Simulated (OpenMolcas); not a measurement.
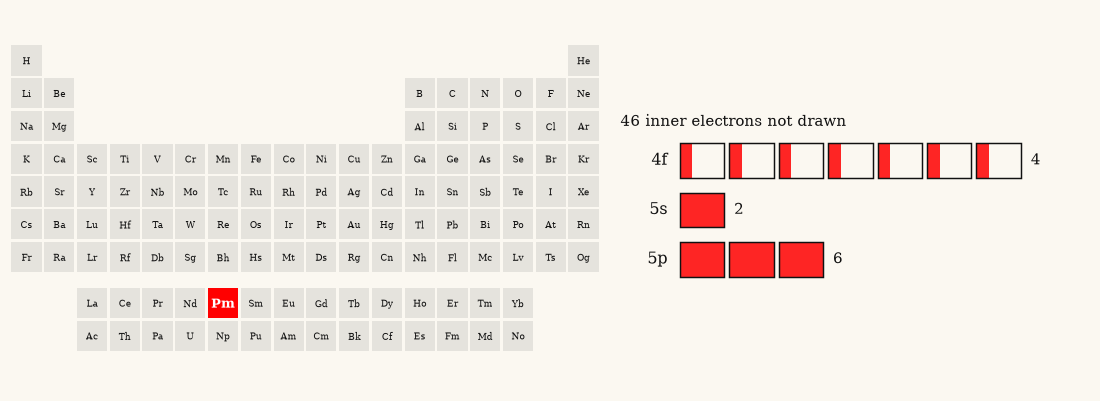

**Figure 1.** Left, the place of promethium in the periodic table; right, the outer shells of the leading configuration of the lowest level: a box for each of the 2l + 1 orbitals, shaded by the share of the shell that is filled, with the electron count at the right.

**Run report: Pm³⁺, multiconfigurational calculation (part 1 of 2)**

System: Pm³⁺, among 7 point charges of −1 e at 2.21 Å, pentagonal bipyramid (D5h), axial distortion 1.13, whose field is part of the energies.
Method: state-averaged CASSCF, active space 4 electrons in the shell 4f, basis ANO-RCC-VDZP, DKH2 scalar Hamiltonian, spin-orbit coupling by RASSI with atomic mean-field integrals (OpenMolcas).

**Input**
```
&GATEWAY
Coord
1

Pm 0.0 0.0 0.0
Basis=ANO-RCC-VDZP
Group=NoSym
NoMove
AngMom=0.0 0.0 0.0
AMFI
XField
7 Angstrom 0
2.210000 0.000000 0.000000 -1.000000
0.682928 2.101835 0.000000 -1.000000
-1.787928 1.299005 0.000000 -1.000000
-1.787928 -1.299005 0.000000 -1.000000
0.682928 -2.101835 0.000000 -1.000000
0.000000 0.000000 2.497300 -1.000000
0.000000 0.000000 -2.497300 -1.000000
&SEWARD
&RASSCF
FileOrb=start.orb
Symmetry=1
Spin=5
nActEl=4 0 0
Inactive=27
Ras2=7
CIRoot=35 35 1
SDav=35
CIMx=300
Iter=120 100
PrWF=0.3
OrbListing=Nothing
MaxOrb=0
>>> COPY $Project.JobIph JOB001
&RASSCF
FileOrb=start.orb
Symmetry=1
Spin=3
nActEl=4 0 0
Inactive=27
Ras2=7
CIRoot=162 162 1
SDav=210
CIMx=300
Iter=120 100
PrWF=0.3
OrbListing=Nothing
MaxOrb=0
CIOnly
>>> COPY $Project.JobIph JOB002
&RASSCF
FileOrb=start.orb
Symmetry=1
Spin=1
nActEl=4 0 0
Inactive=27
Ras2=7
CIRoot=162 162 1
SDav=196
CIMx=300
Iter=120 100
PrWF=0.3
OrbListing=Nothing
MaxOrb=0
CIOnly
>>> COPY $Project.JobIph JOB003
&RASSI
NrOfJobIphs=3 33 106 31
1 2 3 4 5 6 7 8 9 10 11 12 13 14 15 16 17 18 19 20 21 22 23 24 25 26 27
28 29 30 31 32 33
1 2 3 4 5 6 7 8 9 10 11 12 13 14 15 16 17 18 19 20 21 22 23 24 25 26 27
28 29 30 31 32 33 34 35 36 37 38 39 40 41 42 43 44 45 46 47 48 49 50 51
52 53 54 55 56 57 58 59 60 61 62 63 64 65 66 67 68 69 70 71 72 73 74 75
76 77 78 79 80 81 82 83 84 85 86 87 88 89 90 91 92 93 94 95 96 97 98 99
100 101 102 103 104 105 106
1 2 3 4 5 6 7 8 9 10 11 12 13 14 15 16 17 18 19 20 21 22 23 24 25 26 27
28 29 30 31
IphNames
JOB001
JOB002
JOB003
EJob
SpinOrbit
DIPRint=1.0
SOCoupling=1000.0
Subsets=2
Property=9
'ANGMOM' 1 'ANGMOM' 2 'ANGMOM' 3 'MLTPL  1' 1 'MLTPL  1' 2 'MLTPL  1' 3
'AMFI' 1 'AMFI' 2 'AMFI' 3
SOProperty=3
'ANGMOM' 1 'ANGMOM' 2 'ANGMOM' 3
```

The file start.orb holds starting orbitals from an earlier step. A driver script formed the levels outside the program, from RASSI's spin-orbit matrix and the active-space energies, averaged over the components of each term or state.

Run as:
```bash
OMP_NUM_THREADS=1 MOLCAS_MEM=2252 MOLCAS_PROJECT=a pymolcas a.inp > a.log  # once for each step of the input, in one work folder
```

**Output (extracts)**
```
--- SEWARD ---
Basis set label: PM.ANO-RCC...7S6P4D2F1G.

      Electronic valence basis set:
      ------------------
      Associated Effective Charge  61.000000 au
      Associated Actual Charge     61.000000 au
      Nuclear Model: Point charge

      Shell  nPrim  nBasis  Cartesian Spherical Contaminant
         s      25       7        X
         p      22       6        X
         d      15       4                 X
         f      11       2                 X
         g       4       1                 X
                  Relativistic Douglas-Kroll-Hess integrals:
                    - DKH order of Hamiltonian: 2
                    - DKH order of Properties : 0
                  Atomic mean-field integrals
--- RASSCF ---
Wave function specifications:
      -----------------------------

      Number of closed shell electrons          54
      Number of electrons in active shells       4
      Max number of holes in RAS1 space          0
      Max nr of electrons in RAS3 space          0
      Number of inactive orbitals               27
      Number of active orbitals                  7
      Number of secondary orbitals              34
      Spin quantum number                      2.0
      State symmetry                             1
Orbital specifications:
      -----------------------

      Symmetry species                           1
                                                 a
      Frozen orbitals                            0
      Inactive orbitals                         27
      Active orbitals                            7
      RAS1 orbitals                              0
      RAS2 orbitals                              7
      RAS3 orbitals                              0
      Secondary orbitals                        34
      Deleted orbitals                           0
      Number of basis functions                 68
      Number of CSFs                            35
      Number of root(s) required                35
      Iter CI   SX   CI       RASSCF       Energy    max ROT     max BLB   max BLB  Level Ln srch  Step   QN
          iter iter root      energy       change     param      element    value   shift minimum  type update
 Nr of preliminary CI iterations:   1
      Total energies have been shifted. Add               -10000.00 au
        1   1    8    0   -15.54876447    0.00E+00  -9.91E-02   25  40 1 -2.98E-01*  0.21   0.00    SX    NO
        2   1    8    0   -15.67141980   -1.23E-01*  4.87E-02   20  44 1 -1.17E-01*  0.59   0.00    SX    NO
        3   1    8    0   -15.69139317   -2.00E-02*  1.51E-02   18  42 1  3.95E-02*  0.45   0.00    SX    NO
        4   1    8    0   -15.69378494   -2.39E-03* -7.58E-03   22  46 1 -1.66E-02*  0.50   0.00    SX    NO
        5   1    7    0   -15.69421545   -4.31E-04* -1.88E-03   21  45 1  6.89E-03*  0.48   0.72    QN   YES
        6   1    6    0   -15.69429791   -8.25E-05*  3.01E-04   25  37 1  1.03E-03*  0.49   1.04    QN   YES
        7   1    6    0   -15.69429923   -1.32E-06*  1.49E-04   25  37 1  3.41E-04*  0.49   1.49    LS   YES
        8   1    5    0   -15.69429940   -1.62E-07* -3.10E-05   22  46 1 -1.36E-04*  0.49   1.00    QN   YES
        9   1    5    0   -15.69429943   -3.59E-08*  1.53E-05   25  32 1 -2.84E-05   0.49   1.16    QN   YES
       10   1    4    0   -15.69429943   -2.16E-09   6.80E-06   25  32 1 -9.64E-06   0.49   1.29    QN   YES
      Convergence after 10 iterations
       11   1    4    0   -15.69429943   -2.51E-10   6.80E-06   27  42 1 -2.27E-06   0.49   1.29    QN   YES
      Natural orbitals and occupation numbers for root  1
      sym 1:   0.500000   0.500000   1.000000   0.000000   1.000000   0.500000   0.500000
      Natural orbitals and occupation numbers for root  2
      sym 1:   0.500000   0.500000   1.000000   0.000000   1.000000   0.500000   0.500000
      Natural orbitals and occupation numbers for root  3
      sym 1:   0.500000   0.500000   0.499724   1.000000   0.500276   0.500000   0.500000
::    RASSCF root number  1 Total energy: -10015.76427523
::    RASSCF root number  2 Total energy: -10015.76427508
::    RASSCF root number  3 Total energy: -10015.76421904
::    RASSCF root number  4 Total energy: -10015.76421904
::    RASSCF root number  5 Total energy: -10015.76407215
::    RASSCF root number  6 Total energy: -10015.76407215
::    RASSCF root number  7 Total energy: -10015.76357932
::    RASSCF root number  8 Total energy: -10015.76357932
::    RASSCF root number  9 Total energy: -10015.76297347
::    RASSCF root number 10 Total energy: -10015.76297347
::    RASSCF root number 11 Total energy: -10015.76249535
::    RASSCF root number 12 Total energy: -10015.76249535
::    RASSCF root number 13 Total energy: -10015.76231664
::    RASSCF root number 14 Total energy: -10015.69518249
::    RASSCF root number 15 Total energy: -10015.69518249
::    RASSCF root number 16 Total energy: -10015.69506108
::    RASSCF root number 17 Total energy: -10015.69506108
::    RASSCF root number 18 Total energy: -10015.69479932
::    RASSCF root number 19 Total energy: -10015.69439058
::    RASSCF root number 20 Total energy: -10015.69298964
::    RASSCF root number 21 Total energy: -10015.69298964
::    RASSCF root number 22 Total energy: -10015.65544880
::    RASSCF root number 23 Total energy: -10015.65534834
::    RASSCF root number 24 Total energy: -10015.65534834
::    RASSCF root number 25 Total energy: -10015.65506894
::    RASSCF root number 26 Total energy: -10015.65506894
::    RASSCF root number 27 Total energy: -10015.65414766
::    RASSCF root number 28 Total energy: -10015.65414766
::    RASSCF root number 29 Total energy: -10015.65362093
::    RASSCF root number 30 Total energy: -10015.65362093
--- RASSCF ---
Wave function specifications:
      -----------------------------

      Number of closed shell electrons          54
      Number of electrons in active shells       4
      Max number of holes in RAS1 space          0
      Max nr of electrons in RAS3 space          0
      Number of inactive orbitals               27
      Number of active orbitals                  7
      Number of secondary orbitals              34
      Spin quantum number                      1.0
      State symmetry                             1
Orbital specifications:
      -----------------------

      Symmetry species                           1
                                                 a
      Frozen orbitals                            0
      Inactive orbitals                         27
      Active orbitals                            7
      RAS1 orbitals                              0
      RAS2 orbitals                              7
      RAS3 orbitals                              0
      Secondary orbitals                        34
      Deleted orbitals                           0
      Number of basis functions                 68
      Number of CSFs                           210
      Number of root(s) required               162
      Iter CI   SX   CI       RASSCF       Energy    max ROT     max BLB   max BLB  Level Ln srch  Step   QN
          iter iter root      energy       change     param      element    value   shift minimum  type update
 Nr of preliminary CI iterations:   1
        1   1    0    0-10015.60020443    0.00E+00   0.00E+00   31  56 1 -7.65E-03*  0.00   0.00    SX    NO
      Natural orbitals and occupation numbers for root  1
      sym 1:   0.529765   0.591185   0.598172   0.561758   0.598172   0.591185   0.529765
      Natural orbitals and occupation numbers for root  2
      sym 1:   0.532120   0.601257   0.591385   0.588570   0.598134   0.556342   0.532193
      Natural orbitals and occupation numbers for root  3
      sym 1:   0.532193   0.588569   0.598134   0.556342   0.591385   0.601257   0.532120
::    RASSCF root number  1 Total energy: -10015.68141794
::    RASSCF root number  2 Total energy: -10015.68137299
::    RASSCF root number  3 Total energy: -10015.68137299
::    RASSCF root number  4 Total energy: -10015.68124940
::    RASSCF root number  5 Total energy: -10015.68124940
::    RASSCF root number  6 Total energy: -10015.68107892
::    RASSCF root number  7 Total energy: -10015.68107892
::    RASSCF root number  8 Total energy: -10015.68090295
::    RASSCF root number  9 Total energy: -10015.68090295
::    RASSCF root number 10 Total energy: -10015.68075831
::    RASSCF root number 11 Total energy: -10015.68075733
::    RASSCF root number 12 Total energy: -10015.68067042
::    RASSCF root number 13 Total energy: -10015.68067042
::    RASSCF root number 14 Total energy: -10015.68065783
::    RASSCF root number 15 Total energy: -10015.68065783
::    RASSCF root number 16 Total energy: -10015.65930957
::    RASSCF root number 17 Total energy: -10015.65930957
::    RASSCF root number 18 Total energy: -10015.65914564
::    RASSCF root number 19 Total energy: -10015.65914514
::    RASSCF root number 20 Total energy: -10015.65860153
::    RASSCF root number 21 Total energy: -10015.65860153
::    RASSCF root number 22 Total energy: -10015.65750557
::    RASSCF root number 23 Total energy: -10015.65750557
::    RASSCF root number 24 Total energy: -10015.65651652
::    RASSCF root number 25 Total energy: -10015.65651652
::    RASSCF root number 26 Total energy: -10015.65611786
::    RASSCF root number 27 Total energy: -10015.65041212
::    RASSCF root number 28 Total energy: -10015.65041212
::    RASSCF root number 29 Total energy: -10015.64999370
::    RASSCF root number 30 Total energy: -10015.64999370
--- RASSCF ---
Wave function specifications:
      -----------------------------

      Number of closed shell electrons          54
      Number of electrons in active shells       4
      Max number of holes in RAS1 space          0
      Max nr of electrons in RAS3 space          0
      Number of inactive orbitals               27
      Number of active orbitals                  7
      Number of secondary orbitals              34
      Spin quantum number                      0.0
      State symmetry                             1
Orbital specifications:
      -----------------------

      Symmetry species                           1
                                                 a
      Frozen orbitals                            0
      Inactive orbitals                         27
      Active orbitals                            7
      RAS1 orbitals                              0
      RAS2 orbitals                              7
      RAS3 orbitals                              0
      Secondary orbitals                        34
      Deleted orbitals                           0
      Number of basis functions                 68
      Number of CSFs                           196
      Number of root(s) required               162
      Iter CI   SX   CI       RASSCF       Energy    max ROT     max BLB   max BLB  Level Ln srch  Step   QN
          iter iter root      energy       change     param      element    value   shift minimum  type update
 Nr of preliminary CI iterations:   1
        1   1    0    0-10015.53045485    0.00E+00   0.00E+00   31  56 1 -1.36E-02*  0.00   0.00    SX    NO
      Natural orbitals and occupation numbers for root  1
      sym 1:   0.403651   0.703336   0.419938   0.946156   0.419930   0.703336   0.403651
      Natural orbitals and occupation numbers for root  2
      sym 1:   0.217473   0.669881   0.735009   0.885220   0.387252   0.641296   0.463869
      Natural orbitals and occupation numbers for root  3
      sym 1:   0.217475   0.669883   0.463868   0.885220   0.735008   0.641294   0.387252
::    RASSCF root number  1 Total energy: -10015.63200129
::    RASSCF root number  2 Total energy: -10015.63191689
::    RASSCF root number  3 Total energy: -10015.63191689
::    RASSCF root number  4 Total energy: -10015.63167927
::    RASSCF root number  5 Total energy: -10015.63167927
::    RASSCF root number  6 Total energy: -10015.63132723
::    RASSCF root number  7 Total energy: -10015.63132723
::    RASSCF root number  8 Total energy: -10015.63090378
::    RASSCF root number  9 Total energy: -10015.63090378
::    RASSCF root number 10 Total energy: -10015.63043351
::    RASSCF root number 11 Total energy: -10015.63043332
::    RASSCF root number 12 Total energy: -10015.62989146
::    RASSCF root number 13 Total energy: -10015.62989146
::    RASSCF root number 14 Total energy: -10015.62916836
::    RASSCF root number 15 Total energy: -10015.62916836
::    RASSCF root number 16 Total energy: -10015.62801127
::    RASSCF root number 17 Total energy: -10015.62801127
::    RASSCF root number 18 Total energy: -10015.61613589
::    RASSCF root number 19 Total energy: -10015.61613589
::    RASSCF root number 20 Total energy: -10015.61516978
::    RASSCF root number 21 Total energy: -10015.61511843
::    RASSCF root number 22 Total energy: -10015.61511843
::    RASSCF root number 23 Total energy: -10015.60559008
::    RASSCF root number 24 Total energy: -10015.60559008
::    RASSCF root number 25 Total energy: -10015.60496750
::    RASSCF root number 26 Total energy: -10015.60496750
::    RASSCF root number 27 Total energy: -10015.60394175
::    RASSCF root number 28 Total energy: -10015.60394175
::    RASSCF root number 29 Total energy: -10015.60229384
::    RASSCF root number 30 Total energy: -10015.60229384
```

(Continued in part 2.) Outcome of the run: converged.

Timing: the OpenMolcas run behind this took 87 s of wall time on one thread of Arm Neoverse V1. The host was shared with other jobs, which can slow a run.
